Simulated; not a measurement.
## Geometry relaxation of Fe$_{2}$O$_{3}$ (part 1 of 2)

The run: geometry relaxation of Fe$_{2}$O$_{3}$ (R-3c, 10 atoms in the cell). Method and program: DFT PBE+U, scalar-relativistic, plane waves, PAW, Ueff = 4 eV on Fe d, spin-polarised.

The structure derives from an entry of the Crystallography Open Database. Figures and captions count atoms from 1; the log counts them from 0 in places.

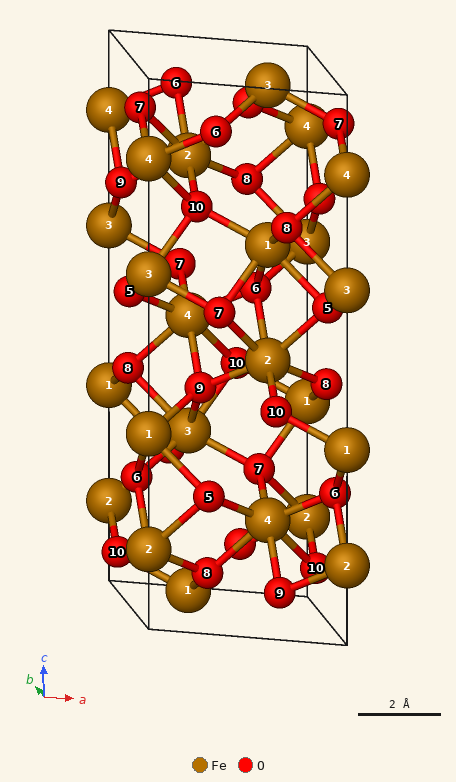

Fig. 1: The starting structure (ball-and-stick view of the cell 3 times as large as that of the calculation, set on its symmetry axes, seen slightly off an axis; atoms are numbered from 1 in the order of the input). Near neighbours in the crystal (not all of them lie inside the picture): Fe has 6 O at 2.00 to 2.15 Å; O has 4 Fe at 2.00 to 2.15 Å.

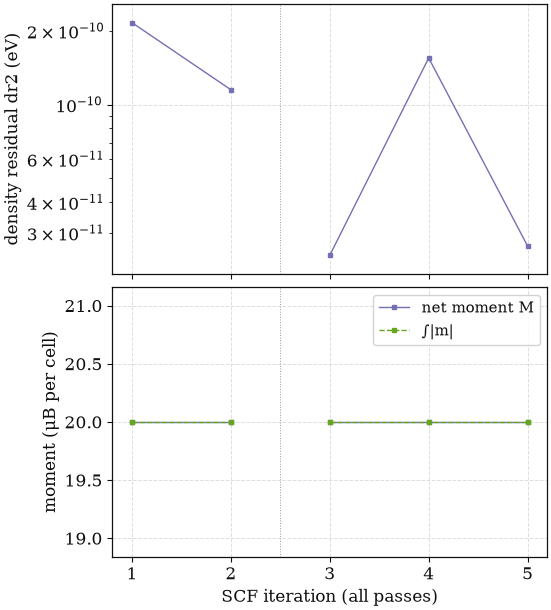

Fig. 2: Convergence of the self-consistent field: density residual dr2 and magnetic moment against the SCF iteration. The dotted lines part the SCF passes of the relaxation: geometry steps, rejected trials and re-solves on a re-selected basis. The passes take 2 and 3 iterations. The net moment stays at 20.0 μB per cell.

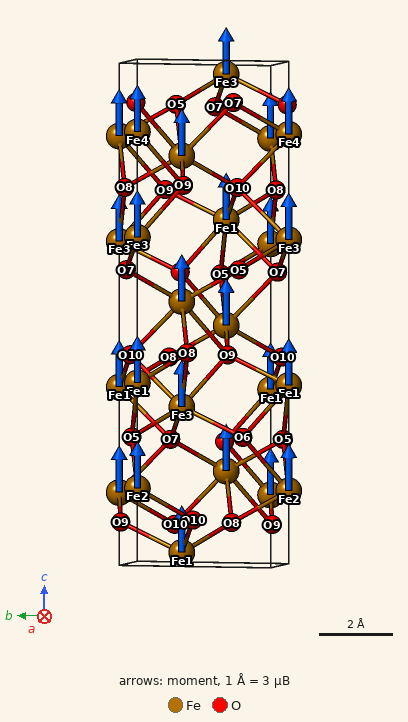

Fig. 3: Magnetic moments of the sites as blue arrows (ball-and-stick view of the cell 3 times as large as that of the calculation, set on its symmetry axes, seen at an oblique angle; atoms are numbered from 1 in the order of the input); small moments hardly show. The run is collinear, so the axis drawn is arbitrary. Site moments: all 4 Fe atoms (3.95 μB); all 6 O atoms (0.40 μB). They are counted near the atoms and needn't add up to the moment of the cell.

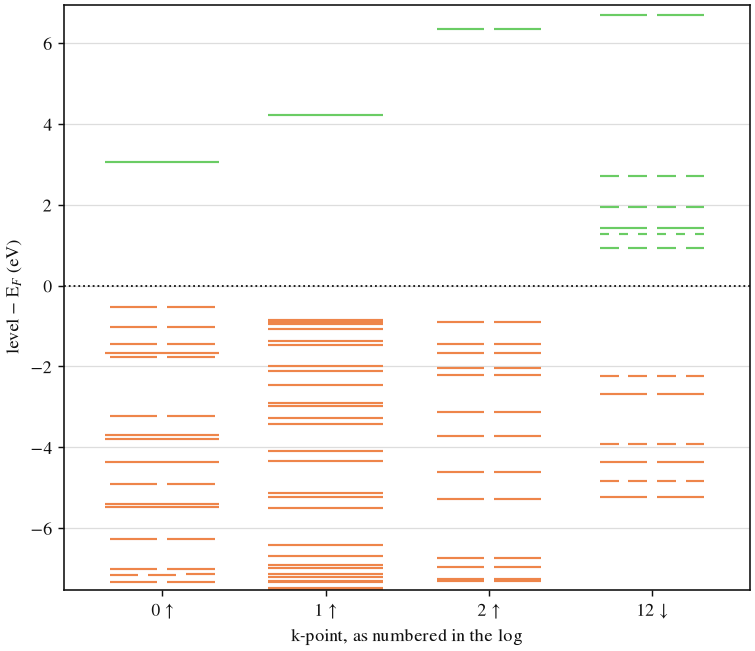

Fig. 4: Kohn–Sham levels near the Fermi level (dotted) at the few k-points that the log prints; levels within 0.02 eV of each other stand side by side. Among these points the highest filled and lowest empty levels are 1.46 eV apart; the gap on the full mesh, 1.05 eV, has an edge at a point that isn't printed.

The input and output of the run follow.

### Input file
```yaml
crystal:
  lattice:
    - [2.5842317923, 1.492006921, 4.647636997]
    - [-2.5842317923, 1.492006921, 4.647636997]
    - [0.0, -2.9840138419, 4.647636997]
  atoms:
    - { symbol: Fe, position: [0.3549503719, 0.3549503719, 0.3549503719], spin: 4.35 }
    - { symbol: Fe, position: [0.1450496281, 0.1450496281, 0.1450496281], spin: 4.35 }
    - { symbol: Fe, position: [0.6450496281, 0.6450496281, 0.6450496281], spin: 4.35 }
    - { symbol: Fe, position: [0.8549503719, 0.8549503719, 0.8549503719], spin: 4.35 }
    - { symbol: O, position: [0.5536548589, 0.9463451411, 0.25] }
    - { symbol: O, position: [0.25, 0.5536548589, 0.9463451411] }
    - { symbol: O, position: [0.9463451411, 0.25, 0.5536548589] }
    - { symbol: O, position: [0.4463451411, 0.0536548589, 0.75] }
    - { symbol: O, position: [0.75, 0.4463451411, 0.0536548589] }
    - { symbol: O, position: [0.0536548589, 0.75, 0.4463451411] }
basis:
  ecutwfc: 420
  ecutrho_ratio: 4
kpoints:
  mp_grid: { grid: [4, 4, 4] }
hamiltonian:
  xc: pbe
  hubbard: { sites: [{ species: Fe, l: d, u_eff: 4.0 }] }
scf:
  occupations: { method: gaussian, width: 0.05 }
  lower_state_search: "off"
output:
  forces: true
  stress: true
  eigenvalues: true
  populations: true
magnetization:
  spin_polarized: true
relax:
  f_tol: 0.01
  max_steps: 40
  cell: { stress_tol: 0.1, fix: [volume] }
checkpoint:
  read: start.run
  write: ck
  compress: false
  write_wavefunctions: false
  write_every: 100000
```

Launched with:
```bash
dft run input.yaml --threads 8 --pin off --max-ram 22528MiB --backend cpu --events-out ev --progress --plain --runs-dir out
```

### Log
```
Warning: checkpoint.read: spin seed differs: saved 7b42b2feb0b1…, current de2694e6ee88…; the loaded state replaces the seed-built initial guess (but the starting_ns of a DFT+U solve that opens without the state's occupation matrices), so the run may converge into the producing seed's basin, or, where the symmetry group that follows from this deck's starting moments and starting_ns does not hold the saved magnetisation, lose that magnetisation at its first build. Where atoms have moved since the state was saved, this difference can also decide whether moments are moved with them. A self-consistent run of this deck without the state starts from its starting moments and, under a DFT+U term, its starting_ns
Fe: projections on atomic orbitals take those of the free atom [Ne] 3s2 3p6 3d6 4s2, of charge +0.00 (hamiltonian.pseudopotentials.projection_atoms); the dataset's partial waves leave at most 1.1e-6 of an orbital's norm unspanned inside its sphere
O: projections on atomic orbitals take those of the free atom [He] 2s2 2p4, of charge +0.00 (hamiltonian.pseudopotentials.projection_atoms); the dataset's partial waves leave at most 1.9e-8 of an orbital's norm unspanned inside its sphere
Engine: dft, aarch64-unknown-linux-gnu
Pseudopotentials: kind: paw
Pseudopotential: Fe, paw, valence charge 16, recommended cutoff 420 eV (normal), Fe.paw
Pseudopotential: O, paw, valence charge 6, recommended cutoff 420 eV (normal), O.paw
Functional definition: PBE
  parameter kappa = 0.804
  parameter beta = 0.06672455060314922
  exchange = pbe_x(kappa = kappa, mu = beta*pi^2/3)
  correlation = pbe_c(beta = beta)
Crystal: 10 atoms, lattice volume = 107.519 Å³
Basis set: ecut = 420 eV, 2115 PW (Γ), exchange–correlation on 80×80×80 points (8 copies of the dense FFT grid, shifted against one another)
Bands: 71, of which v1, the nominal top of the filled ones, is band 50 counted from 1 (49 counted from 0)
Symmetry: 12 space group operations
Space group: R-3c (ITA 167), of the structure as read, at distance tolerance 4.8e-5 Å
Magnetic group: BNS 167.103 (UNI 1333), of the structure as read, at distance tolerance 4.8e-5 Å
k-points: 13 of 64
Non-local potential: Fe, projectors of the file, l = 0: 3, l = 1: 2, l = 2: 3, l = 3: 1
Non-local potential: O, projectors of the file, l = 0: 2, l = 1: 2, l = 2: 1
PAW form: soft (Blöchl's): semilocal exchange-correlation on the pseudo side does not see the compensation charge
PAW one-centre angular grid: Fe, 590 points (default); XC on 64 Gauss nodes
PAW one-centre angular grid: O, 110 points (default); XC on 64 Gauss nodes
Initial density: read from a saved state, or passed on in memory by an earlier SCF of this step, an earlier step, the calling program or the single point that the run made first
Stability of the state it starts from, as read at its close in the collinear treatment: not read, because at the end of the SCF the Hubbard occupations were still held fixed (held_rows); its run was given moments
Starting moments: Σ|m| = 17.4 μB on 4 of 10 sites; this step starts from the density that it was given
Initial wavefunctions: pseudopotential atomic-orbital guess
Functional: x = pbe(κ = 0.804, μ = 0.2195149727645171), c = pbe(β = 0.06672455060314922)
iter 1 solved again at ethr=4.22e-8 eV; its pass at ethr=3.10e-3 eV (dr2=4.22e-5 eV) is discarded
SCF iter   1: F=—  HF=-21316.440773 eV  |F-HF|=—  |Δ(HF+E_count)|=         —  Δρ=4.94e-7 (↑1.92e-7 ↓4.94e-7)  dr2=2.16e-10  dr2_m=8.53e-11  M=20.000 μB ∫|m|=20.000 μB  β_m=0.30  ethr=4.22e-8  ⟨swp⟩=3.5  Hψ=11645  notcnv=0
eigensolver tolerance schedule: the retry pair's looser diagonalisation over-reported the residual by 195275.31 of it (diagonalisation noise at an unbounded share of the residual, at the tolerance the schedule requests for it); recorded, not acted on — ethr = c·dr2/N_el stays at c = 1.0e-1
preconditioner: auto → Resta (q_TF=auto, 2.696 Å⁻¹)  ε∞=6.0  [insulator: Δε(μ)=1.050 eV  Ē_g=13.180 eV  σ=0.050 eV  W_gap=1.00  n_scr=32 (ndim 8)  ℏωp=29.5 eV  f_vac=0.031  D(μ)=0.00/eV (n_scr^D=0)  ε∞_Penn≈6.0]
spin=Collinear: Resta preconditioning applied to the charge; magnetization (m = ρ↑ − ρ↓) channel mixes plain (no charge-response kernel on spin).
SCF iter   2: F=-21316.440773 eV  HF=-21316.440773 eV  |F-HF|=6.91e-11  |Δ(HF+E_count)|=   3.84e-8  Δρ=3.03e-7 (↑8.24e-8 ↓3.03e-7)  dr2=1.15e-10  dr2_m=1.82e-11  M=20.000 μB ∫|m|=20.000 μB  ethr=1.00e-12  ⟨swp⟩=6.9  Hψ=6449  notcnv=0
SCF 1 converged in 2 iterations: F = -21316.440773 eV  dr2 = 1.15e-10
  greatest PAW one-centre occupation: 1.002 electrons in one spin orbital (limit 2), on the Fe atom at site 2 (counted from 0), in its partial waves of l = 1
relax step   1: F+E_penalty+E_count = -21316.44077325 eV  Δ(F+E_penalty+E_count) = +0.000e0 eV  max|allowed force component| = 7.967e-3 eV/Å  Δτ_max = 0.0000 Å  P = +0.047 GPa  Ω = 107.519 Å³  fix = [volume]  reactions: volume +0.047 GPa  (2 SCF iters, dr2 threshold 1.00e-7 eV, accepted)
Initial density: handed on by an earlier stage of this run
Initial wavefunctions: pseudopotential atomic-orbital guess (no wavefunctions were taken with the density)
iter 1 solved again at ethr=4.23e-8 eV; its pass at ethr=3.10e-3 eV (dr2=4.23e-5 eV) is discarded
SCF iter   1: F=—  HF=-21316.440777 eV  |F-HF|=—  |Δ(HF+E_count)|=         —  Δρ=2.07e-7 (↑1.76e-7 ↓2.07e-7)  dr2=2.43e-11  dr2_m=2.72e-11  M=20.000 μB ∫|m|=20.000 μB  β_m=0.30  ethr=4.23e-8  ⟨swp⟩=3.5  Hψ=11644  notcnv=0
eigensolver tolerance schedule: the retry pair's looser diagonalisation over-reported the residual by 1739462.51 of it (diagonalisation noise at an unbounded share of the residual, at the tolerance the schedule requests for it); recorded, not acted on — ethr = c·dr2/N_el stays at c = 1.0e-1
spin=Collinear: Resta preconditioning applied to the charge; magnetization (m = ρ↑ − ρ↓) channel mixes plain (no charge-response kernel on spin).
SCF iter   2: F=—  HF=-21316.440773 eV  |F-HF|=—  |Δ(HF+E_count)|=   4.23e-6  Δρ=3.75e-7 (↑1.11e-7 ↓3.75e-7)  dr2=1.55e-10  dr2_m=3.51e-11  M=20.000 μB ∫|m|=20.000 μB  β_m=0.30  ethr=1.00e-12  ⟨swp⟩=8.0  Hψ=8311  notcnv=0
SCF iter   3: F=-21316.440773 eV  HF=-21316.440773 eV  |F-HF|=4.73e-11  |Δ(HF+E_count)|=  2.18e-11  Δρ=1.87e-7 (↑8.65e-8 ↓1.87e-7)  dr2=2.65e-11  dr2_m=1.37e-11  M=20.000 μB ∫|m|=20.000 μB  ethr=1.00e-12  ⟨swp⟩=2.0  Hψ=4405  notcnv=0
SCF 2 converged in 3 iterations: F = -21316.440773 eV  dr2 = 2.65e-11
  greatest PAW one-centre occupation: 1.002 electrons in one spin orbital (limit 2), on the Fe atom at site 3 (counted from 0), in its partial waves of l = 1
```

Cost: the PBE+U fixed-volume relaxation behind this (10 atoms in its input) took 3.7 s of wall time on 8 threads of Arm Neoverse V2, with a peak memory of 0.76 GiB. The host was shared with other jobs. The program was a development build.
